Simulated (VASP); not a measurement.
# CoPdO2: structure and properties in VASP, part 3 of 6

What structure and properties does AM05 + U give CoPdO2, and how near are they to the measured ones? The start is a computed cell from the Materials Project.

VASP 6.6.1, plane waves and PAW; the level of theory is named at each step.

So far. Step 2 (Magnetic order: ferromagnetic): The run ends ferromagnetic with a largest moment of 2.12 μB, and the mesh shows no gap.

### Step 6. Full relaxation (AM05 + U)

This step: AM05, DFT+U (Co d 4 eV), spin-polarised from a ferromagnetic start (one magnetic atom a cell); plane waves and PAW (Co, Pd, O) (VASP 6.6.1).

System of this step: CoPdO2. It takes space group R-3m (No. 166, trigonal). Conventional cell: a = 2.863 Å, b = 2.863 Å, c = 17.873 Å, α = 90.00°, β = 90.00°, γ = 120.00°. Nearest to Co lie 6 O at 1.92 Å. Nearest to Pd lie 2 O at 2.01 Å. Nearest to O lie 3 Co at 1.92 Å and 1 Pd at 2.01 Å. Farther neighbours and most contacts between anions are not listed.

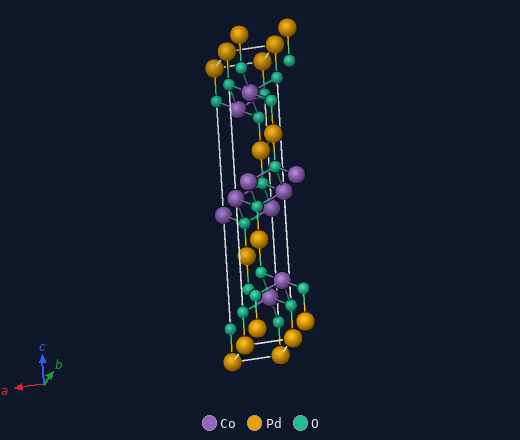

The cell of this step (cobalt purple, palladium orange, oxygen teal). 1×2×1 conventional cells are drawn. Some periodic images of atoms are drawn too.

Properties are meant for the cell that this level of theory prefers, so cell and atoms are relaxed first (ISIF = 3) until forces and stress are small; EDIFFG sets the threshold.

INCAR reads:

```
SYSTEM = CoPdO2
PREC = Accurate
ENCUT = 520
EDIFF = 1E-06
NELM = 100
ISMEAR = 0
SIGMA = 0.05
LREAL = .FALSE.
ALGO = Normal
GGA = AM
NBANDS = 25
ISPIN = 2
MAGMOM = 2 0 0 0
LDAU = .TRUE.
LDAUTYPE = 2
LDAUL = 2 -1 -1
LDAUU = 4 0 0
LDAUJ = 0 0 0
LDAUPRINT = 1
LASPH = .TRUE.
LMAXMIX = 4
LORBIT = 11
LWAVE = .FALSE.
LCHARG = .FALSE.
KPAR = 8
IBRION = 2
NSW = 60
ISIF = 3
EDIFFG = -0.01
```

POSCAR reads:

```
CoPdO2
1.0
    1.4316899074      0.8265865534      5.9577715763
   -1.4316899074      0.8265865534      5.9577715763
    0.0000000000     -1.6531731068      5.9577715763
Co Pd O
1 1 2
Direct
    0.5000000000      0.5000000000      0.5000000000
    0.0000000000      0.0000000000      0.0000000000
    0.8875240000      0.8875240000      0.8875240000
    0.1124760000      0.1124760000      0.1124760000
```

KPOINTS reads:

```
Automatic mesh
0
Gamma
11 11 11
0 0 0
```

The projector-augmented-wave data sets are Co, Pd and O (PBE family, release 64).

Launch:

```
$ mpirun -np 8 vasp_std
```

What it wrote:

```text
[banner, memory and clock lines left out]
running    8 mpi-ranks, on    1 nodes
 distrk:  each k-point on    1 cores,    8 groups
 distr:  one band on    1 cores,    1 groups

 POSCAR found type information on POSCAR CoPdO
 POSCAR found :  3 types and       4 ions
 [... a notice as in an earlier step ...]

 [... a notice as in an earlier step ...]

 LDA part: xc-table for (Slater+PW92), standard interpolation
 POSCAR, INCAR and KPOINTS ok, starting setup
 FFT: planning ... GRIDC
 FFT: planning ... GRID_SOFT
 FFT: planning ... GRID
 WAVECAR not read
 entering main loop
       N       E                     dE             d eps       ncg     rms          rms(c)
DAV:   1     0.244593978347E+03    0.24459E+03   -0.14735E+04 14632   0.136E+03
DAV:   2    -0.850505331858E+01   -0.25310E+03   -0.22727E+03 15563   0.330E+02
DAV:   3    -0.274839629053E+02   -0.18979E+02   -0.18384E+02 17426   0.102E+02
DAV:   4    -0.277602930268E+02   -0.27633E+00   -0.27593E+00 17212   0.125E+01
DAV:   5    -0.277662175449E+02   -0.59245E-02   -0.59240E-02 18319   0.181E+00    0.340E+01
DAV:   6    -0.350036710596E+02   -0.72375E+01   -0.13141E+02 17869   0.148E+02    0.650E+01
DAV:   7    -0.237585045752E+02    0.11245E+02   -0.28938E+01 19103   0.846E+01    0.166E+01
DAV:   8    -0.241004765706E+02   -0.34197E+00   -0.10002E+01 20366   0.397E+01    0.168E+01
DAV:   9    -0.233124966059E+02    0.78798E+00   -0.83964E+00 21415   0.251E+01    0.829E+00
DAV:  10    -0.235201585314E+02   -0.20766E+00   -0.50529E-01 20248   0.115E+01    0.393E+00
DAV:  11    -0.235711207218E+02   -0.50962E-01   -0.23324E-01 18407   0.471E+00    0.216E+00
DAV:  12    -0.236318949943E+02   -0.60774E-01   -0.40882E-02 20115   0.362E+00    0.162E+00
DAV:  13    -0.236402692971E+02   -0.83743E-02   -0.21517E-02 20728   0.283E+00    0.734E-01
DAV:  14    -0.236437047693E+02   -0.34355E-02   -0.96792E-03 21469   0.147E+00    0.386E-01
DAV:  15    -0.236456701852E+02   -0.19654E-02   -0.31388E-03 22069   0.956E-01    0.215E-01
DAV:  16    -0.236462791843E+02   -0.60900E-03   -0.11226E-03 22628   0.522E-01    0.156E-01
DAV:  17    -0.236464346997E+02   -0.15552E-03   -0.16840E-04 20702   0.136E-01    0.818E-02
DAV:  18    -0.236464867239E+02   -0.52024E-04   -0.40217E-05 19512   0.107E-01    0.302E-02
DAV:  19    -0.236464962881E+02   -0.95642E-05   -0.88125E-06 18573   0.459E-02    0.117E-02
DAV:  20    -0.236464984266E+02   -0.21384E-05   -0.28879E-06 14424   0.295E-02    0.801E-03
DAV:  21    -0.236464985823E+02   -0.15577E-06   -0.11594E-06  9800   0.127E-02
   1 F= -.23646499E+02 E0= -.23645742E+02  d E =-.236465E+02  mag=     1.9918
 curvature:   0.00 expect dE= 0.000E+00 dE for cont linesearch  0.000E+00
 trial: gam= 0.00000 g(F)=  0.112E+00 g(S)=  0.824E-01 ort = 0.000E+00 (trialstep = 0.100E+01)
 search vector abs. value=  0.194E+00
 bond charge predicted
       N       E                     dE             d eps       ncg     rms          rms(c)
DAV:   1    -0.239419379664E+02   -0.29544E+00   -0.42354E+01 14608   0.453E+01    0.587E+00
DAV:   2    -0.237658987427E+02    0.17604E+00   -0.12761E+00 16674   0.938E+00    0.250E+00
DAV:   3    -0.237413699180E+02    0.24529E-01   -0.19506E-01 18963   0.831E+00    0.279E+00
DAV:   4    -0.237149155821E+02    0.26454E-01   -0.62295E-02 20094   0.577E+00    0.106E+00
DAV:   5    -0.237116663020E+02    0.32493E-02   -0.10708E-02 21135   0.138E+00    0.561E-01
DAV:   6    -0.237110936303E+02    0.57267E-03   -0.51931E-03 17006   0.961E-01    0.216E-01
DAV:   7    -0.237110563263E+02    0.37304E-04   -0.46219E-04 17995   0.191E-01    0.805E-02
DAV:   8    -0.237110468288E+02    0.94975E-05   -0.10871E-04 18687   0.300E-01    0.534E-02
DAV:   9    -0.237110507954E+02   -0.39666E-05   -0.46145E-05 19056   0.122E-01    0.104E-02
DAV:  10    -0.237110517697E+02   -0.97428E-06   -0.42114E-06 16574   0.186E-02
   2 F= -.23711052E+02 E0= -.23710311E+02  d E =-.645532E-01  mag=     1.9916
[... from here on, the cycles between the ionic steps are left out ...]
   3 F= -.23719691E+02 E0= -.23718997E+02  d E =-.731929E-01  mag=     1.9917
   4 F= -.23719680E+02 E0= -.23718986E+02  d E =-.731817E-01  mag=     1.9917
   5 F= -.23719839E+02 E0= -.23719121E+02  d E =-.159180E-03  mag=     1.9917
   6 F= -.23720142E+02 E0= -.23719435E+02  d E =-.461458E-03  mag=     1.9917
   7 F= -.23720140E+02 E0= -.23719434E+02  d E =-.459829E-03  mag=     1.9917
   8 F= -.23720142E+02 E0= -.23719436E+02  d E =-.461889E-03  mag=     1.9917
   9 F= -.23720142E+02 E0= -.23719435E+02  d E =-.462004E-03  mag=     1.9917
  10 F= -.23720186E+02 E0= -.23719478E+02  d E =-.439779E-04  mag=     1.9917
 trial-energy change:   -0.000044  1 .order   -0.000044   -0.000053   -0.000035
 step:   2.4885(harm=  2.4885)  dis= 0.00135  next Energy=   -23.720218 (dE=-0.762E-04)
 bond charge predicted
       N       E                     dE             d eps       ncg     rms          rms(c)
DAV:   1    -0.237207212053E+02   -0.53454E-03   -0.21757E-02 14946   0.112E+00    0.156E-01
DAV:   2    -0.237203035970E+02    0.41761E-03   -0.10118E-03 17570   0.361E-01    0.979E-02
DAV:   3    -0.237202598305E+02    0.43766E-04   -0.37331E-04 18069   0.495E-01    0.108E-01
DAV:   4    -0.237202108886E+02    0.48942E-04   -0.71937E-05 20249   0.216E-01    0.297E-02
DAV:   5    -0.237202047207E+02    0.61679E-05   -0.14714E-05 19381   0.412E-02    0.155E-02
DAV:   6    -0.237202032256E+02    0.14951E-05   -0.66442E-06 16298   0.248E-02    0.539E-03
DAV:   7    -0.237202032094E+02    0.16187E-07   -0.51408E-07  7529   0.965E-03
  11 F= -.23720203E+02 E0= -.23719492E+02  d E =-.609228E-04  mag=     1.9917
 curvature:  -1.22 expect dE=-0.216E-04 dE for cont linesearch -0.162E-05
 trial: gam= 0.00000 g(F)=  0.727E-05 g(S)=  0.104E-04 ort =-0.893E-05 (trialstep = 0.119E+01)
 search vector abs. value=  0.176E-04
 reached required accuracy - stopping structural energy minimisation
```

The job ended after 21 min (8 MPI ranks of Intel Xeon Platinum 8488C (Sapphire Rapids), shared host; peak memory 5 GiB; 2.7 h of CPU time).

Parts of OUTCAR (step 6):

```text
The static configuration has the point symmetry D_3d.

 Found    146 irreducible k-points:

   k-points           NKPTS =    146   k-points in BZ     NKDIM =    146   number of bands    NBANDS=     25

   NELECT =      31.0000    total number of electrons

atom =   1  type =  1  l = 2

 onsite density matrix

spin component  1

  0.9374 -0.0000 -0.0000  0.0359  0.0000
 -0.0000  0.9305 -0.0000  0.0000  0.0359
 -0.0000 -0.0000  0.9771  0.0000 -0.0000
  0.0359  0.0000  0.0000  0.9305  0.0000
  0.0000  0.0359 -0.0000  0.0000  0.9374

spin component  2

  0.6276 -0.0000 -0.0000  0.3411  0.0000
 -0.0000  0.6119 -0.0000 -0.0000  0.3411
 -0.0000 -0.0000  0.0546  0.0000 -0.0000
  0.3411 -0.0000  0.0000  0.6119  0.0000
  0.0000  0.3411 -0.0000  0.0000  0.6276

 occupancies and eigenvectors

  o =  0.0546  v =  0.0000  0.0000  0.0000  0.0000  0.0000  0.0000 -0.0000  1.0000 -0.0000  0.0000      0.0000  0.0000  0.0000  0.0000  0.0000  0.0000  0.0000  0.0000  0.0000  0.0000
  o =  0.2785  v =  0.0000  0.0000  0.0000  0.0000  0.0000  0.0000  0.7152  0.0000 -0.0000 -0.6989      0.0000  0.0000  0.0000  0.0000  0.0000  0.0000  0.0000  0.0000  0.0000  0.0000
  o =  0.2785  v =  0.0000  0.0000  0.0000  0.0000  0.0000  0.6989 -0.0000 -0.0000 -0.7152  0.0000      0.0000  0.0000  0.0000  0.0000  0.0000  0.0000  0.0000  0.0000  0.0000  0.0000
  o =  0.8979  v =  0.0000 -0.7401  0.0000 -0.0000  0.6724  0.0000  0.0000  0.0000  0.0000  0.0000      0.0000  0.0000  0.0000  0.0000  0.0000  0.0000  0.0000  0.0000  0.0000  0.0000
  o =  0.8979  v =  0.6724  0.0000  0.0000 -0.7401 -0.0000  0.0000  0.0000  0.0000  0.0000  0.0000      0.0000  0.0000  0.0000  0.0000  0.0000  0.0000  0.0000  0.0000  0.0000  0.0000
  o =  0.9610  v =  0.0000  0.0000  0.0000  0.0000  0.0000  0.0000 -0.6989  0.0000  0.0000 -0.7152      0.0000  0.0000  0.0000  0.0000  0.0000  0.0000  0.0000  0.0000  0.0000  0.0000
  o =  0.9610  v =  0.0000  0.0000  0.0000  0.0000  0.0000 -0.7152 -0.0000  0.0000 -0.6989 -0.0000      0.0000  0.0000  0.0000  0.0000  0.0000  0.0000  0.0000  0.0000  0.0000  0.0000
  o =  0.9700  v =  0.0000  0.6724  0.0000 -0.0000  0.7401  0.0000  0.0000  0.0000  0.0000  0.0000      0.0000  0.0000  0.0000  0.0000  0.0000  0.0000  0.0000  0.0000  0.0000  0.0000
  o =  0.9700  v = -0.7401  0.0000  0.0000 -0.6724 -0.0000  0.0000  0.0000  0.0000  0.0000  0.0000      0.0000  0.0000  0.0000  0.0000  0.0000  0.0000  0.0000  0.0000  0.0000  0.0000
  o =  0.9771  v =  0.0000  0.0000 -1.0000 -0.0000  0.0000  0.0000  0.0000  0.0000  0.0000  0.0000      0.0000  0.0000  0.0000  0.0000  0.0000  0.0000  0.0000  0.0000  0.0000  0.0000

 E-fermi :   6.9386

 spin component 1
 k-point     1 :       0.0000    0.0000    0.0000
  band No.  band energies     occupation
    ...
     12       4.5907      1.00000
     13       4.7783      1.00000
     14       4.7783      1.00000
     15       5.0290      1.00000
     16       5.0290      1.00000
     17       8.0094      0.00000
     18       8.0094      0.00000
     19      10.2901      0.00000
     20      13.3080      0.00000
     21      16.0004      0.00000
    ...

 k-point     2 :       0.0909    0.0000   -0.0000
  band No.  band energies     occupation
    ...
     12       4.6254      1.00000
     13       4.6471      1.00000
     14       4.7327      1.00000
     15       4.8557      1.00000
     16       5.2376      1.00000
     17       7.8063      0.00000
     18       7.9213      0.00000
     19      10.4604      0.00000
     20      13.7033      0.00000
     21      16.1878      0.00000
    ...

 k-point     3 :       0.1818    0.0000   -0.0000
  band No.  band energies     occupation
    ...
     12       4.4234      1.00000
     13       4.5061      1.00000
     14       4.7053      1.00000
     15       5.0888      1.00000
     16       5.5651      1.00000
     17       7.3450      0.00000
     18       7.6914      0.00000
     19      10.8019      0.00000
     20      14.6652      0.00000
     21      16.6958      0.00000
    ...

 k-point     4 :       0.2727   -0.0000    0.0000
  band No.  band energies     occupation
    ...
     13       4.8828      1.00000
     14       5.2891      1.00000
     15       5.6001      1.00000
     16       5.8448      1.00000
     17       6.8783      0.95614
     18       7.4100      0.00000
     19      11.0368      0.00000
     20      15.7826      0.00000
     21      17.1748      0.00000
     22      19.8692      0.00000
    ...

  Total        0.0095219      0.0095219     -0.0260239     -0.0000000     -0.0000000     -0.0000000
  in kB        0.3537895      0.3537895     -0.9669253     -0.0000000     -0.0000000     -0.0000000
  external PRESSURE =      -0.0864488 kB  Pullay stress =       0.0000000 kB

  energy-cutoff  :      520.00
  volume of cell :       43.12
      direct lattice vectors                 reciprocal lattice vectors
     1.452012873  0.838320023  5.904170749     0.344349564  0.198810314  0.056457265
    -1.452012873  0.838320023  5.904170749    -0.344349564  0.198810314  0.056457265
    -0.000000000 -1.676640046  5.904170749     0.000000000 -0.397620627  0.056457265

 POSITION                                       TOTAL-FORCE (eV/Angst)
 -----------------------------------------------------------------------------------
     -0.00000      0.00000      8.85626        -0.000000      0.000000     -0.000000
      0.00000     -0.00000      0.00000         0.000000     -0.000000     -0.000000
     -0.00000      0.00000     15.76125        -0.000000     -0.000000      0.008683
     -0.00000      0.00000      1.95126         0.000000      0.000000     -0.008683
 -----------------------------------------------------------------------------------
    total drift:                                0.000000     -0.000000      0.000000

  FREE ENERGIE OF THE ION-ELECTRON SYSTEM (eV)
  ---------------------------------------------------
  free  energy   TOTEN  =       -23.7202032094 eV

  energy  without entropy=      -23.7187805246  energy(sigma->0) =      -23.71949187

 reached required accuracy - stopping structural energy minimisation

 total charge
# of ion       s       p       d       tot
------------------------------------------
    1        0.403   0.590   7.213   8.206
    2        0.472   0.503   8.426   9.401
    3        1.564   3.427   0.000   4.991
    4        1.564   3.427   0.000   4.991
--------------------------------------------------
tot          4.002   7.946  15.640  27.588

 magnetization (x)
# of ion       s       p       d       tot
------------------------------------------
    1        0.013   0.016   2.178   2.207
    2        0.009   0.012  -0.105  -0.084
    3        0.013  -0.080   0.000  -0.067
    4        0.013  -0.080   0.000  -0.067
--------------------------------------------------
tot          0.048  -0.133   2.074   1.989

[... 5 parts as in an earlier step ...]

[... 10 further parts left out ...]
```

CONTCAR:

```
CoPdO2
   1.00000000000000
     1.4520128731440818    0.8383200231416543    5.9041707491605697
    -1.4520128731440818    0.8383200231416543    5.9041707491605697
    -0.0000000000000000   -1.6766400462833086    5.9041707491605697
  Co              Pd              O
     1     1     2
Direct
     0.5000000000000000    0.5000000000000000    0.5000000000000000
     0.0000000000000000    0.0000000000000000    0.0000000000000000
     0.8898373175920943    0.8898373175920943    0.8898373175920943
     0.1101626824079057    0.1101626824079057    0.1101626824079057
```

The cell holds one magnetic atom, so no antiferromagnetic order fits into it. The run keeps the 12 symmetry operations of its start, so it cannot find a distortion of lower symmetry.

Step by step:

```csv
step,energy less that of the first step (eV),largest force (eV/Å),pressure (GPa),volume (Å³)
1,0.0000,1.0762,2.40,42.30
2,-0.0646,0.3723,0.68,43.26
3,-0.0732,0.0268,0.76,43.02
4,-0.0732,0.0013,0.63,43.03
5,-0.0733,0.0209,-0.71,43.31
6,-0.0736,0.0123,-0.17,43.19
7,-0.0736,0.0129,0.01,43.17
8,-0.0736,0.0111,-0.03,43.18
9,-0.0736,0.0118,-0.05,43.18
10,-0.0737,0.0111,-0.05,43.16
11,-0.0737,0.0087,-0.01,43.12
```

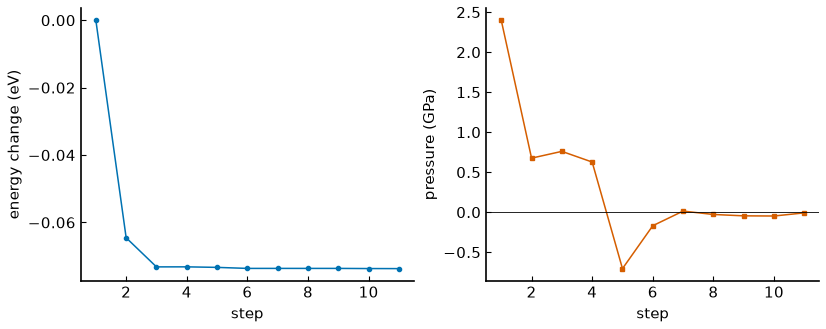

Energy and pressure along the relaxation.

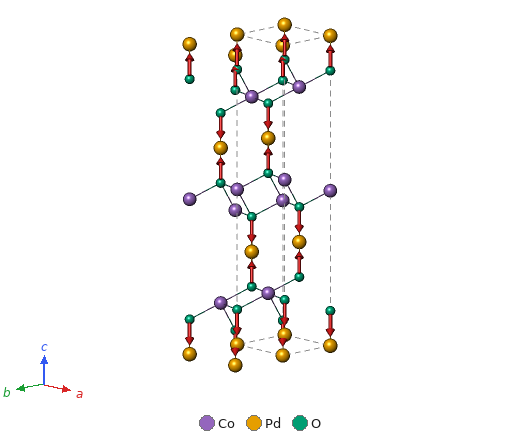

Displacements in the relaxation, exaggerated, measured against the changing cell; the longest in the cell stands for 0.04 Å. 1×2×1 conventional cells are drawn. Some periodic images of atoms are drawn too.

```csv
"conventional cell, symmetrised",before,after,change
a (Å),2.863,2.904,+1.4 %
b (Å),2.863,2.904,+1.4 %
c (Å),17.873,17.713,-0.9 %
volume (Å³/atom),10.58,10.78,+1.9 %
```

The atoms that moved most (Å, as changes of fractional coordinates times the final cell):

```csv
atom,dx,dy,dz,length
O3,0.000,0.000,0.041,0.041
O4,0.000,0.000,-0.041,0.041
```

Final coordinates:

```xyz
4
Lattice="1.4520 0.8383 5.9042 -1.4520 0.8383 5.9042 0.0000 -1.6766 5.9042" Properties=species:S:1:pos:R:3 pbc="T T T"
Co    0.0000    0.0000    8.8563
Pd    0.0000    0.0000    0.0000
O     0.0000    0.0000   15.7613
O     0.0000    0.0000    1.9513
```

Numbers from this step:

| Item | Value |
| --- | --- |
| irreducible k-points | 146 |
| free energy (TOTEN) | -23.72 eV |
| energy at zero smearing | -23.72 eV |
| Fermi energy | 6.939 eV |
| pressure | -0.008645 GPa |
| moment of the cell, from the last line of the log | 1.992 μB |
| SCF cycles over all ionic steps | 82 |

Spin moment in the PAW sphere by atom:

```csv
atom,spin moment in the PAW sphere (μB)
Co1,2.21
Pd2,-0.08
O3,-0.07
O4,-0.07
```

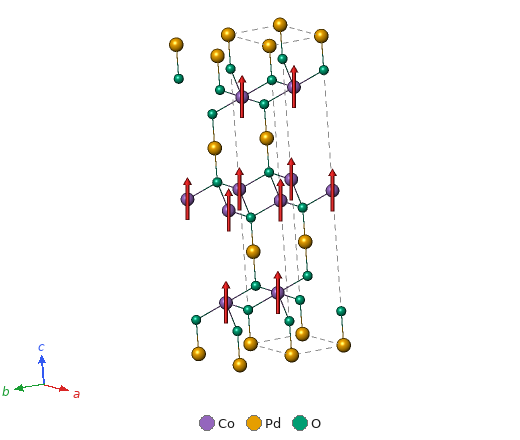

Spin moment in the PAW sphere as arrows, the longest 2.21 μB. Up and down stand for the sign. Arrows give size and sign along the axis of quantisation, drawn up and down the page. 1×2×1 conventional cells are drawn. Some periodic images of atoms are drawn too.

It ends with a largest force of 0.009 eV/Å and a pressure of -0.01 GPa.

(Continued in part 4 of 6.)

[Lines on the potential files, build, host, timing and source positions are cut from VASP's logs without a mark.]

[Logs are printed without paths, hosts, clocks, repeated set-up lines and the standing remarks that a program may print on its own settings, such as how far it seeks lower states.]

[Hosts, paths, dates, database ids (printed as entryN), source tags and the programs' standing remarks are cut or masked in the printed files.]

[A measured line is paired with the nearest computed mode of its activity, which favours agreement.]

[In band tables of VASP the shares of atoms and orbitals are scaled to a sum of 1 inside the atoms' spheres.]
